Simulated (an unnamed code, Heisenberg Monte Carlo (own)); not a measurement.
## hypothetical TlNiI3: the spin model worked by hand

Given the computed couplings of hypothetical TlNiI3, work out by hand what they imply, and check the program's own numbers.

Program: the unnamed code. Level of theory: r²SCAN with U = 1.8 eV on Ni d; plane-wave spin-polarised DFT, collinear, default PAW files, exchange couplings from one run's states. Results are calculated unless marked as measured.

In doubt: couplings from runs with rigid moments are approximate, which bears on exchange couplings and what follows from them.

## (1) Starting point

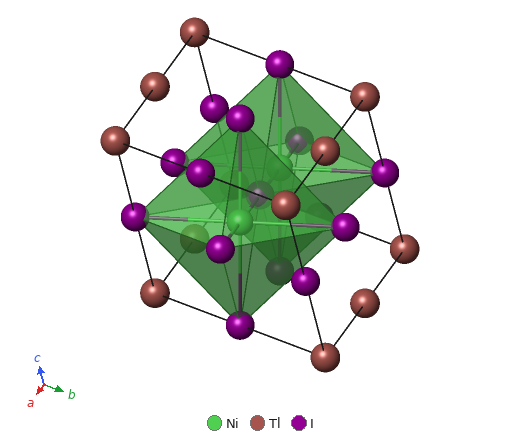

The cell as given, slightly off an axis (nickel green, thallium brown, iodine purple). Bonds to atoms that aren't drawn are left out. Some periodic images of atoms are drawn too.

## (2) The couplings

Contents of input.yaml:

```yaml
crystal:
  lattice:
    - [11.13663122, 0.0, 0.0]
    - [5.56831561, 5.56831561, 0.0]
    - [5.56831561, 0.0, 5.56831561]
  atoms:
    - { symbol: Ni, position: [0.75, 0.5, 0.5], spin: 1.4 }
    - { symbol: Ni, position: [0.25, 0.5, 0.5], spin: -1.4 }
    - { symbol: Tl, position: [0.0, 0.0, 0.0] }
    - { symbol: Tl, position: [0.5, 0.0, 0.0] }
    - { symbol: I, position: [0.5, 0.5, 0.5] }
    - { symbol: I, position: [0.0, 0.5, 0.5] }
    - { symbol: I, position: [0.0, 0.5, 0.0] }
    - { symbol: I, position: [0.5, 0.5, 0.0] }
    - { symbol: I, position: [0.0, 0.0, 0.5] }
    - { symbol: I, position: [0.5, 0.0, 0.5] }
magnetization:
  spin_polarized: true
kpoints:
  mp_grid: { grid: [2, 4, 4] }
  band_path:
    path:
      - [0.0, 0.0, 0.0]
      - [0.0, 0.5, 0.0]
      - [0.25, 0.625, 0.25]
      - [0.75, 0.75, 0.375]
      - [0.0, 0.0, 0.0]
      - [0.5, 0.5, 0.5]
      - [0.5, 0.75, 0.25]
    npoints: 11
hamiltonian:
  xc: r2scan
  hubbard:
    sites: [{ species: Ni, l: d, u_eff: 1.8, starting_ns: occupation_matrices }]
scf:
  occupations: { method: fermi_dirac, width: 0.02 }
  lower_state_search: "off"
output:
  write_bands: true
  eigenstates:
    nscf_kmesh: { grid: [2, 4, 4] }
    top_band: c123
    exchange_couplings: { magnetic: [{ species: Ni }] }
checkpoint:
  read: ground.run
```

Launch:

```bash
> dft run input.yaml --threads 2 --pin off --max-ram 5120MiB --backend cpu --events-out ev --progress --plain --runs-dir out
```

Numbers of over 12 decimals in the logs are rounded to 6 here.

The log of the run:

```text
[...]
k-point 0 ↑: bands = [... 78 lower, 5.3703, 6.1110, 6.1110, 6.1110, 7.3663, 7.8149, 7.8149, 11.0901, ... 15 higher]
  k-point 1 ↑: bands = [... 78 lower, 5.3160, 5.5824, 5.5824, 6.1094, 7.0119, 7.8084, 8.6829, 9.8677, ... 15 higher]
  k-point 2 ↑: bands = [... 78 lower, 4.9673, 5.3532, 5.3532, 6.1078, 6.5867, 7.8020, 8.8189, 9.2356, ... 15 higher]
  k-point 9 ↓: bands = [... 78 lower, 5.4228, 5.4358, 5.6919, 5.7049, 7.2294, 7.2728, 8.9935, 9.7144, ... 15 higher]
Occupation matrices written to <dir>
[key lines of the parts left out:]
SCF converged after 23 iterations
Magnetization: -0.0000 μB (82.0000 up, 82.0000 down)
Free energy (F): -79778.867445 eV
Fermi energy:    6.361932 eV
```

Wall time 6.4 min (2 threads of Arm Neoverse V2, shared host); peak memory 3.2 GiB.

No rotation is typed; constrained moments failed or did not fit here, and the run fell back to rigid ones.

This run about the antiferromagnetic state, at rigid moments, gave the couplings below. The convention is E = −Σ J_ij e_i·e_j over ordered pairs of unit vectors, so every pair counts twice and J > 0 favours parallel moments. The Ni atoms that carry the moments see the same couplings, so one of them stands for all; s is +1 for neighbours whose moment is parallel in this state and −1 for opposed ones.

```tsv
distance (Å)	neighbours z	s	J (meV)
5.57	6	-1	-12.1
7.87	12	+1	-0.309
```

Shells beyond 7.87 Å are left out: from this cut on the running sum stays, over the next shells, within 2.5 % of the sum out to 9.6 Å, so closeness to the program's value is partly built in; the exercise shows the formula.

## (3) Mean-field temperature

In mean field each spin sees h = 2 J₀ m along its own direction, with J₀ = Σ z s J (the 2 comes from counting each pair twice). For classical unit spins m = coth x − 1/x with x = h/k_BT, which is x/3 for small x, so order sets in at k_BT = 2 J₀/3.

| distance (Å) | z × s × J | term (meV) | running J₀ (meV) | 2 J₀/3k_B (K) |
| --- | --- | --- | --- | --- |
| 5.57 | 6 × (-1) × (-12.1) | 72.6 | 72.6 | 562 |
| 7.87 | 12 × (+1) × (-0.309) | -3.71 | 68.9 | 533 |

With k_B = 0.08617 meV/K: T = 2 × 68.89 / (3 × 0.08617) = 533 K. The program, summing all shells, gives 522 K.

## (4) A check against total energies

The energy of a collinear order is −Σ z s J a spin, with the signs s of that order. Summed by program over every pair out to 9.6 Å, against the free energies of self-consistent runs at a smearing of 0.02 eV (meV a magnetic atom, above «antiferro q=(1/2,1/2,1/2) +−»; q in fractions of the reciprocal vectors of the smallest cell):

| typed order | from the couplings | self-consistent | largest moment (μB) |
| --- | --- | --- | --- |
| antiferro q=(0,1/2,1/2) +− | 43.4 | 47.2 | 1.48 |
| antiferro q=(0,0,1/2) +− | 91.6 | 122 | 1.55 |
| ferro + | 145 | 221 | 1.64 |

## (5) What came out

| Item | Value |
| --- | --- |
| J₀ from the table | 68.9 meV |
| mean-field temperature by hand | 533 K |
| mean-field temperature of the program | 522 K |

**Reading.** The table gives J₀ = 68.9 meV and a mean-field temperature of 533 K, 2.0 % from the program's value. Summed by distance, the neighbours at 5.57 Å support the order most, with 72.6 meV. The negative terms, 1 of 2, work against the order and lower J₀ by 3.71 meV together. The couplings miss the energies of the other orders by up to 34 %; leaving out the last 1 Å of pairs moves the sums by up to 0.0920 meV. Fluctuations lower the estimate: 328 K by Tyablikov, 357 K by Monte Carlo (own code), smoothed heat-capacity peak and 392 K by its susceptibility peak, against 522 K in mean field.

Caveats: This exercise is set only for crystals whose listed pairs give the program's mean-field value within 4 %, so that agreement is no test of the method. Temperatures are for classical spins of fixed length. Couplings at rigid moments can miss size and sign. The program's own search for lower states was off in the run that this rests on. The compound is invented; its stability against other structures was not tested.

[Logs and program files are shortened in this print: banners, set-up blocks, solver, clock and traceback lines can be left out without a mark of their own.]

[Logs are printed without paths, hosts, clocks, repeated set-up lines and the standing remarks that a program may print on its own settings, such as how far it seeks lower states.]

[Hosts, paths, dates, database ids (printed as entryN), source tags and the programs' standing remarks are cut or masked in the printed files.]

[Where a cell is said to come from a database of computed structures, the database is the Materials Project.]
